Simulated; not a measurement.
**V_O (0) in a 48-atom cell of TiO2 (I4_1/amd)**

Aim: the structure, spin and electronic states of V_O in TiO2 (I4_1/amd) with charge 0. The model is a cell of 48 host atoms with 1 O taken out.

Method: plane-wave PAW DFT, PBEsol; relaxation and single points of a defect supercell.

### Step 1. The structure

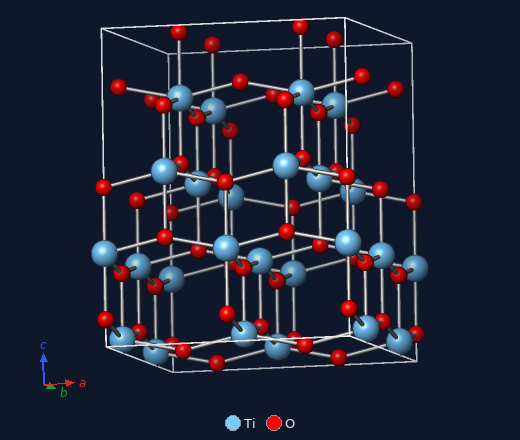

The cell as given, slightly off an axis (titanium blue, oxygen red). Some periodic images of atoms are drawn too.

The cell holds 47 atoms: 16 Ti and 31 O. Cell: a = 7.538 Å, b = 7.538 Å, c = 9.558 Å, α = 90.0°, β = 90.0°, γ = 90.0°. It derives from TiO2 (space group I4_1/amd). Nearest the centre at fractional (0.500, 0.250, 0.457): Ti2 at 1.93 Å, Ti26 at 1.93 Å, Ti27 at 1.98 Å, O12 at 2.46 Å, O35 at 2.46 Å, O10 at 2.79 Å, O22 at 2.79 Å, O45 at 2.79 Å.

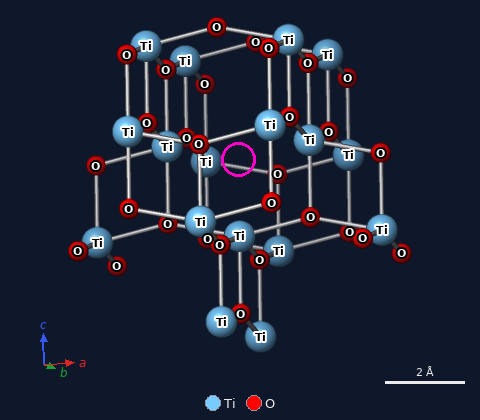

The atoms within 5 Å of the centre. A ring marks the centre wherever it is empty.

Coordinates:

```xyz
47
Lattice="7.5376 0.0000 0.0000 0.0000 7.5376 0.0000 0.0000 0.0000 9.5583" Properties=species:S:1:pos:R:3 pbc="T T T"
Ti    0.0000    0.0000    0.0000
Ti    1.8844    1.8844    4.7792
Ti    0.0000    1.8844    2.3896
Ti    1.8844    0.0000    7.1687
O     0.0000    1.8844    4.3723
O     1.8844    0.0000    9.1514
O     0.0000    0.0000    1.9827
O     1.8844    1.8844    6.7618
O     0.0000    1.8844    0.4069
O     1.8844    0.0000    5.1860
O     0.0000    0.0000    7.5756
O     1.8844    1.8844    2.7965
Ti    0.0000    3.7688    0.0000
Ti    1.8844    5.6532    4.7792
Ti    0.0000    5.6532    2.3896
Ti    1.8844    3.7688    7.1687
O     0.0000    5.6532    4.3723
O     1.8844    3.7688    9.1514
O     0.0000    3.7688    1.9827
O     1.8844    5.6532    6.7618
O     0.0000    5.6532    0.4069
O     1.8844    3.7688    5.1860
O     0.0000    3.7688    7.5756
O     1.8844    5.6532    2.7965
Ti    3.7688    0.0000    0.0000
Ti    5.6532    1.8844    4.7792
Ti    3.7688    1.8844    2.3896
Ti    5.6532    0.0000    7.1687
O     5.6532    0.0000    9.1514
O     3.7688    0.0000    1.9827
O     5.6532    1.8844    6.7618
O     3.7688    1.8844    0.4069
O     5.6532    0.0000    5.1860
O     3.7688    0.0000    7.5756
O     5.6532    1.8844    2.7965
Ti    3.7688    3.7688    0.0000
Ti    5.6532    5.6532    4.7792
Ti    3.7688    5.6532    2.3896
Ti    5.6532    3.7688    7.1687
O     3.7688    5.6532    4.3723
O     5.6532    3.7688    9.1514
O     3.7688    3.7688    1.9827
O     5.6532    5.6532    6.7618
O     3.7688    5.6532    0.4069
O     5.6532    3.7688    5.1860
O     3.7688    3.7688    7.5756
O     5.6532    5.6532    2.7965
```

The host's dielectric constants go in as inputs: (6.85, 6.85, 6.28) for the electrons alone, (61.30, 61.30, 29.32) with the ions, computed on the host (DFPT, PBEsol).

The cell's shortest repeat is 7.5 Å.

### Step 2. Geometry, PBEsol

The atoms start from small random displacements, which break the site symmetry. Forces are taken at the zone centre alone.

Input file q0.relax/input.yaml:

```yaml
crystal:
  lattice:
    - [3.76879187, 0.0, 0.0]
    - [0.0, 3.76879187, 0.0]
    - [0.0, 0.0, 9.55830922]
  atoms:
    - { symbol: Ti, position: [0.0, 0.0, 0.0] }
    - { symbol: Ti, position: [0.5, 0.5, 0.5] }
    - { symbol: Ti, position: [0.0, 0.5, 0.25] }
    - { symbol: Ti, position: [0.5, 0.0, 0.75] }
    - { symbol: O, position: [0.0, 0.5, 0.45743034] }
    - { symbol: O, position: [0.5, 0.0, 0.95743034] }
    - { symbol: O, position: [0.0, 0.0, 0.20743034] }
    - { symbol: O, position: [0.5, 0.5, 0.70743034] }
    - { symbol: O, position: [0.0, 0.5, 0.04256966] }
    - { symbol: O, position: [0.5, 0.0, 0.54256966] }
    - { symbol: O, position: [0.0, 0.0, 0.79256966] }
    - { symbol: O, position: [0.5, 0.5, 0.29256966] }
  supercell: [2, 2, 1]
  defects: [{ vacancy: 28 }]
basis:
  ecutwfc: 420
  xc_grid: 2
hamiltonian:
  xc: pbesol
kpoints:
  mp_grid: { grid: [1, 1, 1] }
scf:
  occupations: { method: fixed }
  max_iter: 80
output:
  forces: true
  charged_corrections: { epsilon: [6.85, 6.85, 6.28], static_epsilon: [61.3, 61.3, 29.32] }
relax:
  f_tol: 0.02
  max_steps: 80
  random_displacement: { seed: 3850 }
checkpoint:
  write: "../q0.relax.run"
  compress: false
  write_wavefunctions: true
  write_every: 100000
```

The run is started by

```sh
> dft run input.yaml --threads 4 --pin off --max-ram 6594MiB --backend cpu --events-out ev --progress --plain --runs-dir out
```

Numbers of over 12 decimals in the logs are rounded to 6 here.

The log of the run:

```text
[... repeated set-up lines and file paths are left out, and long positions are rounded to six places ...]
Engine: dft, aarch64-unknown-linux-gnu
Pseudopotentials: kind: paw
Pseudopotential: Ti, paw, valence charge 12, recommended cutoff 420 eV (normal), Ti.paw
Pseudopotential: O, paw, valence charge 6, recommended cutoff 420 eV (normal), O.paw
Functional definition: PBEsol
  exchange = pbesol_x
  correlation = pbesol_c
Crystal: 47 atoms, lattice volume = 543.057 Å³
Basis set: ecut = 420 eV, 10615 PW (Γ), exchange–correlation on 108×108×128 points (8 copies of the dense FFT grid, shifted against one another)
Bands: 236, of which v1, the nominal top of the filled ones, is band 189 counted from 1 (188 counted from 0)
Symmetry: 1 space group operations
k-points: 1
Non-local potential: Ti, projectors of the file, l = 0: 3, l = 1: 2, l = 2: 3, l = 3: 1
Non-local potential: O, projectors of the file, l = 0: 2, l = 1: 2, l = 2: 1
PAW form: soft (Blöchl's): semilocal exchange-correlation on the pseudo side does not see the compensation charge
PAW frozen core: Ti, regenerated for the run's functional, and the local potential with it (the file was generated under x = pbe(κ = 0.804, μ = 0.219515), c = pbe(β = 0.066725))
PAW frozen core: O, regenerated for the run's functional, and the local potential with it (the file was generated under x = pbe(κ = 0.804, μ = 0.219515), c = pbe(β = 0.066725))
PAW one-centre angular grid: Ti, 590 points (default); XC on 64 Gauss nodes
PAW one-centre angular grid: O, 110 points (default); XC on 64 Gauss nodes
Initial density: superposition of atomic densities (neutral atoms: chi_scale 0, normalization atom), corrected by the library's trained network
Initial wavefunctions: pseudopotential atomic-orbital guess
Functional: x = pbesol(κ = 0.804, μ = 0.123457), c = pbesol(β = 0.046)
SCF iter   1: F=—  HF=-57034.026247 eV  |F-HF|=—  |Δ(HF+E_count)|=         —  Δρ=1.93e-2  dr2=2.37e0  ethr=1.77e-3  ⟨swp⟩=4.0  Hψ=723  notcnv=0  defer=42
preconditioner: auto → Resta (q_TF=auto, 2.568 Å⁻¹)  ε∞=7.8  [insulator: Δε(μ)=0.466 eV  Ē_g=9.662 eV  n_scr=138 (ndim 8)  ℏωp=25.2 eV  f_vac=0.101  ε∞_Penn≈7.8]
SCF iter   2: F=—  HF=-57033.595332 eV  |F-HF|=—  |Δ(HF+E_count)|=   4.31e-1  Δρ=8.90e-3  dr2=5.24e-1  ethr=6.27e-4  ⟨swp⟩=2.0  Hψ=348  notcnv=0  defer=45
SCF iter   3: F=—  HF=-57033.510617 eV  |F-HF|=—  |Δ(HF+E_count)|=   8.47e-2  Δρ=3.76e-3  dr2=1.48e-1  ethr=1.39e-4  ⟨swp⟩=2.0  Hψ=292  notcnv=0  defer=44
SCF iter   4: F=—  HF=-57033.490182 eV  |F-HF|=—  |Δ(HF+E_count)|=   2.04e-2  Δρ=2.47e-3  dr2=4.90e-2  ethr=3.91e-5  ⟨swp⟩=3.0  Hψ=330  notcnv=0  defer=45
SCF iter   5: F=—  HF=-57033.486654 eV  |F-HF|=—  |Δ(HF+E_count)|=   3.53e-3  Δρ=3.21e-3  dr2=1.14e-1  ethr=1.30e-5  ⟨swp⟩=3.0  Hψ=434  notcnv=0  defer=45  recentre
SCF iter   6: F=—  HF=-57033.490399 eV  |F-HF|=—  |Δ(HF+E_count)|=   3.75e-3  Δρ=2.22e-3  dr2=6.71e-2  ethr=1.30e-5  ⟨swp⟩=3.0  Hψ=292  notcnv=0  defer=45
SCF iter   7: F=—  HF=-57033.484596 eV  |F-HF|=—  |Δ(HF+E_count)|=   5.80e-3  Δρ=8.46e-4  dr2=1.24e-2  ethr=1.30e-5  ⟨swp⟩=2.0  Hψ=291  notcnv=0  defer=45
SCF iter   8: F=—  HF=-57033.483986 eV  |F-HF|=—  |Δ(HF+E_count)|=   6.10e-4  Δρ=3.05e-4  dr2=6.07e-4  ethr=3.29e-6  ⟨swp⟩=2.0  Hψ=198  notcnv=0  defer=45
SCF iter   9: F=—  HF=-57033.484426 eV  |F-HF|=—  |Δ(HF+E_count)|=   4.40e-4  Δρ=1.23e-4  dr2=1.24e-4  ethr=1.61e-7  ⟨swp⟩=2.0  Hψ=420  notcnv=0  defer=43
SCF iter  10: F=—  HF=-57033.484437 eV  |F-HF|=—  |Δ(HF+E_count)|=   1.12e-5  Δρ=9.80e-5  dr2=8.30e-5  ethr=3.29e-8  ⟨swp⟩=2.0  Hψ=289  notcnv=0  defer=43
SCF iter  11: F=—  HF=-57033.484441 eV  |F-HF|=—  |Δ(HF+E_count)|=   3.53e-6  Δρ=7.81e-5  dr2=7.00e-5  ethr=2.20e-8  ⟨swp⟩=3.0  Hψ=288  notcnv=0  defer=43
SCF iter  12: F=-57033.484435 eV  HF=-57033.484440 eV  |F-HF|=5.03e-6  |Δ(HF+E_count)|=   1.18e-6  Δρ=2.31e-5  dr2=7.10e-6  ethr=2.65e-9  ⟨swp⟩=3.0  Hψ=641  notcnv=0
SCF 1 converged in 12 iterations: F = -57033.484435 eV  dr2 = 7.10e-6
  greatest PAW one-centre occupation: 0.999 electrons in one spin orbital (limit 2), on the Ti atom at site 12 (counted from 0), in its partial waves of l = 0
relax step   1: F+E_penalty+E_count = -57033.48443452 eV  Δ(F+E_penalty+E_count) = +0.000e0 eV  max|allowed force component| = 2.447e0 eV/Å  Δτ_max = 0.0000 Å  (12 SCF iters, dr2 threshold 1.00e-5 eV, accepted)
[... the SCF cycles and remarks between the steps are left out from here to the last step ...]
relax step   2: F+E_penalty+E_count = -57034.91342146 eV  Δ(F+E_penalty+E_count) = -1.429e0 eV  max|allowed force component| = 1.292e0 eV/Å  Δτ_max = 0.0864 Å  (14 SCF iters, dr2 threshold 1.00e-4 eV, accepted)
relax step   3: F+E_penalty+E_count = -57035.55002796 eV  Δ(F+E_penalty+E_count) = -6.366e-1 eV  max|allowed force component| = 5.321e-1 eV/Å  Δτ_max = 0.2000 Å  (12 SCF iters, dr2 threshold 1.00e-4 eV, accepted)
relax step   4: F+E_penalty+E_count = -57035.71011291 eV  Δ(F+E_penalty+E_count) = -1.601e-1 eV  max|allowed force component| = 8.148e-1 eV/Å  Δτ_max = 0.2000 Å  (13 SCF iters, dr2 threshold 4.80e-5 eV, accepted)
relax step   5: F+E_penalty+E_count = -57035.86718592 eV  Δ(F+E_penalty+E_count) = -1.571e-1 eV  max|allowed force component| = 4.337e-1 eV/Å  Δτ_max = 0.0627 Å  (9 SCF iters, dr2 threshold 1.00e-4 eV, accepted)
relax step   6: F+E_penalty+E_count = -57035.92021866 eV  Δ(F+E_penalty+E_count) = -5.303e-2 eV  max|allowed force component| = 5.180e-1 eV/Å  Δτ_max = 0.0648 Å  (8 SCF iters, dr2 threshold 5.33e-5 eV, accepted)
relax step   7: F+E_penalty+E_count = -57035.97318660 eV  Δ(F+E_penalty+E_count) = -5.297e-2 eV  max|allowed force component| = 1.912e-1 eV/Å  Δτ_max = 0.0577 Å  (8 SCF iters, dr2 threshold 7.60e-5 eV, accepted)
relax step   8: F+E_penalty+E_count = -57035.98215425 eV  Δ(F+E_penalty+E_count) = -8.968e-3 eV  max|allowed force component| = 4.641e-2 eV/Å  Δτ_max = 0.0239 Å  (8 SCF iters, dr2 threshold 4.98e-6 eV, accepted)
relax step   9: F+E_penalty+E_count = -57035.98273467 eV  Δ(F+E_penalty+E_count) = -5.804e-4 eV  max|allowed force component| = 4.290e-2 eV/Å  Δτ_max = 0.0116 Å  (9 SCF iters, accepted)
SCF iter   1: F=—  HF=-57035.982568 eV  |F-HF|=—  |Δ(HF+E_count)|=         —  Δρ=2.64e-4  dr2=3.48e-4  ethr=5.93e-7  ⟨swp⟩=4.0  Hψ=449  notcnv=0  defer=45
SCF iter   2: F=—  HF=-57035.982563 eV  |F-HF|=—  |Δ(HF+E_count)|=   4.89e-6  Δρ=2.49e-4  dr2=6.45e-4  ethr=9.22e-8  ⟨swp⟩=2.0  Hψ=346  notcnv=0  defer=43
SCF iter   3: F=—  HF=-57035.982569 eV  |F-HF|=—  |Δ(HF+E_count)|=   6.16e-6  Δρ=1.71e-4  dr2=2.75e-4  ethr=9.22e-8  ⟨swp⟩=2.0  Hψ=287  notcnv=0  defer=43
SCF iter   4: F=—  HF=-57035.982529 eV  |F-HF|=—  |Δ(HF+E_count)|=   4.03e-5  Δρ=7.57e-5  dr2=4.10e-5  ethr=7.27e-8  ⟨swp⟩=2.0  Hψ=194  notcnv=0  defer=43
SCF iter   5: F=—  HF=-57035.983001 eV  |F-HF|=—  |Δ(HF+E_count)|=   4.72e-4  Δρ=2.29e-5  dr2=3.52e-6  ethr=1.09e-8  ⟨swp⟩=2.0  Hψ=366  notcnv=0  defer=43
SCF iter   6: F=—  HF=-57035.983001 eV  |F-HF|=—  |Δ(HF+E_count)|=   7.50e-8  Δρ=1.40e-5  dr2=1.78e-6  ethr=9.33e-10  ⟨swp⟩=2.0  Hψ=277  notcnv=0  defer=43
SCF iter   7: F=—  HF=-57035.983001 eV  |F-HF|=—  |Δ(HF+E_count)|=   3.49e-8  Δρ=6.23e-6  dr2=3.61e-7  ethr=4.71e-10  ⟨swp⟩=2.0  Hψ=285  notcnv=0  defer=43
SCF iter   8: F=-57035.983001 eV  HF=-57035.983001 eV  |F-HF|=1.19e-8  |Δ(HF+E_count)|=   1.30e-9  Δρ=2.26e-6  dr2=3.14e-8  ethr=2.65e-11  ⟨swp⟩=2.0  Hψ=715  notcnv=0
SCF 10 converged in 8 iterations: F = -57035.983001 eV  dr2 = 3.14e-8
relax step  10: F+E_penalty+E_count = -57035.98300064 eV  Δ(F+E_penalty+E_count) = -2.660e-4 eV  max|allowed force component| = 7.345e-3 eV/Å  Δτ_max = 0.0042 Å  (8 SCF iters, accepted)
NSCF: frozen V_eff on 1 k-points
the band table was solved once a step of the walk had ended and its energy, with any forces and stress, was formed, with the checks that follow a solve (1018 applications of the Hamiltonian). They found nothing against the state; [...]
SCF converged after 8 iterations
Free energy (F): -57035.983001 eV
Harris-Foulkes:  -57035.983001 eV  (|F-HF|=1.19e-8)
Internal energy: -57035.983001 eV  (E = F + TS)
E sigma→0 (E₀):  -57035.983001 eV
Fermi energy:    9.536625 eV
--- Per-component energies (eV) ---
  E_band       = -3653.786635
  E_kinetic    = 9790.891006
  E_local      = -28760.314722  (includes V_loc(G=0)·N_el)
  E_nonlocal   = 1567.116934
  E_hartree    = 11194.686871
  E_xc         = -3821.500860
  E_vxc        = -4863.448996  (∫ρ·V_xc dr)
  E_paw        = -21047.154371  (= ΣΔE_a)
  E_vpaw       = -3777.482369  (= ΣTr[D̂ρ^β])
  E_aug_tail   = 0.077598  (compensation charges beyond the density's cutoff)
  E_ewald      = -25963.109531
  E_core_change = 3.324074  (= ΣΔE_core)
  E_smearing   = -0.000000  (= −TS)
  E_closure    = -0.000000  (closes the sum)
  Σ components = -57035.983001   (vs F -57035.983001, Δ=0.00e0)
--- Forces (eV/Å), atoms counted from 1 ---
  atom   1  Ti    -0.00264974     0.00327470    -0.00044055
  atom   2  Ti     0.00314270     0.00120374    -0.00345777
  [... 7 atoms left out ...]
  atom  10  O     -0.00170316    -0.00284326    -0.00086543
  [... 1 atom left out ...]
  atom  12  O     -0.00041600    -0.00044193    -0.00216112
  [... 9 atoms left out ...]
  atom  22  O     -0.00128975     0.00169927     0.00101923
  [... 3 atoms left out ...]
  atom  26  Ti    -0.00581438     0.00510558    -0.00084428
  atom  27  Ti    -0.00176596     0.00319058     0.00734565
  [... 2 atoms left out ...]
  atom  30  O      0.00011277    -0.00429118    -0.00095533
  [... 2 atoms left out ...]
  atom  33  O      0.00031683    -0.00012986     0.00148476
  [... 1 atom left out ...]
  atom  35  O      0.00674076    -0.00172601     0.00028181
  [... 9 atoms left out ...]
  atom  45  O     -0.00180406     0.00044807    -0.00023334
  [... 2 atoms left out ...]
  max |Σ_I F_I| component: 3.22e-5 eV/Å
--- Band table (eV) ---
  k-point 0: bands = ["-48.8903", "-48.8369", "-48.8351", "-48.7206", [... 228 left out ...] "12.0827", "12.0864", "12.1136", "12.3251"]
--- Relaxed structure (10 steps of the walk, 10 accepted, 0 SCFs on fresh bases) ---
  F+E_penalty+E_count = -57035.98300064 eV   max|allowed force component| = 7.345e-3 eV/Å
  atoms:
    - { symbol: Ti, position: [0.001306, -0.001365, -4.061151462559576e-5] }
    - { symbol: Ti, position: [0.234084, 0.250303, 0.505470] }
    [... 7 atoms left out ...]
    - { symbol: O, position: [0.278304, 0.005998, 0.537425] }
    [... 1 atom left out ...]
    - { symbol: O, position: [0.267431, 0.250243, 0.305122] }
    [... 9 atoms left out ...]
    - { symbol: O, position: [0.278225, 0.494628, 0.537398] }
    [... 3 atoms left out ...]
    - { symbol: Ti, position: [0.768481, 0.250256, 0.505418] }
    - { symbol: Ti, position: [0.501236, 0.250208, 0.228420] }
    [... 2 atoms left out ...]
    - { symbol: O, position: [0.501212, -0.001196, 0.202179] }
    [... 2 atoms left out ...]
    - { symbol: O, position: [0.724425, 0.005924, 0.537378] }
    [... 1 atom left out ...]
    - { symbol: O, position: [0.734994, 0.250297, 0.305096] }
    [... 9 atoms left out ...]
    - { symbol: O, position: [0.724517, 0.494631, 0.537392] }
    [... 2 atoms left out ...]
```

Run time: 28 s. Hardware: 4 threads of Arm Neoverse V2, shared host; peak memory 0.73 GiB; 1.7 min of CPU time.

Relaxation path:

```csv
step,energy less that of the first step (eV),largest force component (eV/Å)
1,0.0000,2.4468
2,-1.4290,1.2924
3,-2.0656,0.5321
4,-2.2257,0.8148
5,-2.3828,0.4337
6,-2.4358,0.5180
7,-2.4888,0.1912
8,-2.4977,0.0464
9,-2.4983,0.0429
10,-2.4986,0.0073
```

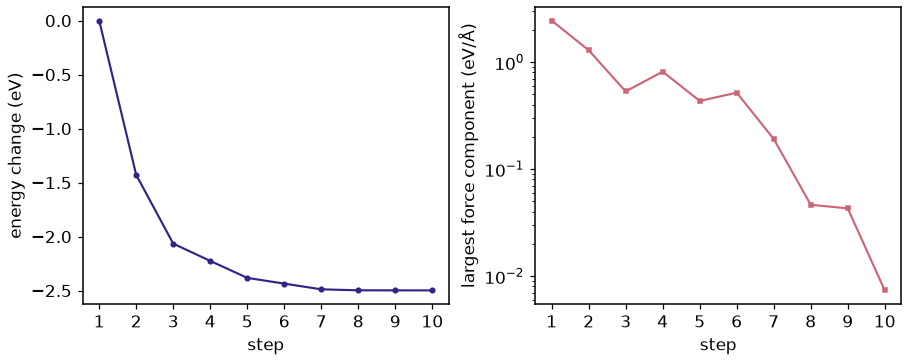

Energy and largest force along the relaxation.

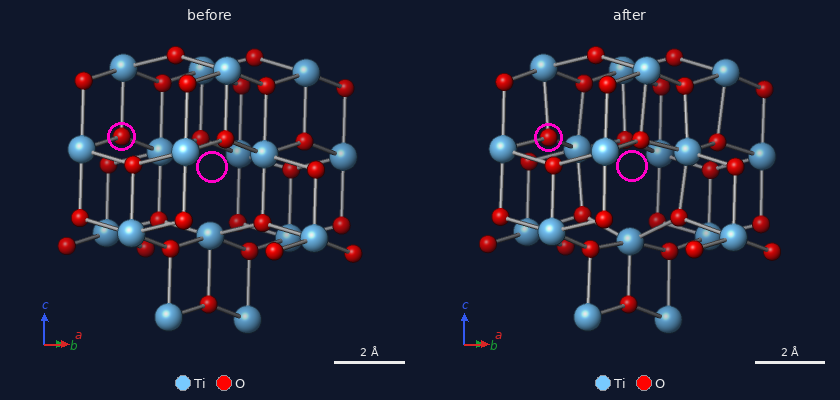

Before and after: the atoms that start within 5 Å of the centre. O10, which moves most, is ringed if it is among them. A ring with no atom in it marks the empty centre.

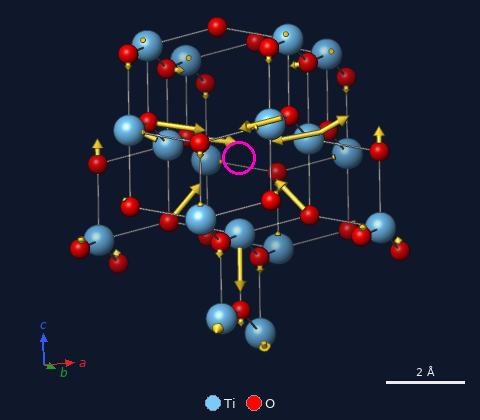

Displacements in the relaxation from the typed sites near the centre, exaggerated, the mean shift taken out; the longest in the cell stands for 0.21 Å. A ring marks the centre wherever it is empty.

The atoms that moved most (Å, from the sites as typed, ahead of the random displacement, the mean shift of all atoms taken out):

```csv
atom,dx,dy,dz,length
O10,0.204,0.043,-0.035,0.211
O22,0.203,-0.043,-0.035,0.210
O33,-0.202,0.043,-0.035,0.210
O45,-0.202,-0.043,-0.035,0.209
Ti27,0.000,0.000,-0.192,0.192
O35,-0.123,0.000,0.134,0.182
O12,0.122,0.000,0.134,0.181
Ti2,-0.130,0.000,0.067,0.146
```

The largest force component ends at 0.0073 eV/Å, within the tolerance of 0.02 eV/Å. The energy fell by 2.50 eV, counted from the randomly displaced start.

The atoms nearest to the centre after the run:

```csv
atom,distance (Å)
Ti2,2.056
Ti26,2.075
Ti27,2.189
O12,2.279
O35,2.293
O10,2.600
O22,2.604
O33,2.613
O45,2.617
```

[end of part 1 of 2]

[Logs are printed without paths, hosts, clocks, repeated set-up lines and the standing remarks that a program may print on its own settings, such as how far it seeks lower states.]

[Hosts, paths, dates, database ids (printed as entryN), source tags and the programs' standing remarks are cut or masked in the printed files.]

[A defect's name tells the site on which it was built; relaxed atoms can leave that site.]

[For some hosts the program warned that the k-mesh of the response run may be too coarse for force constants and the static dielectric constant; such warnings are not shown here.]
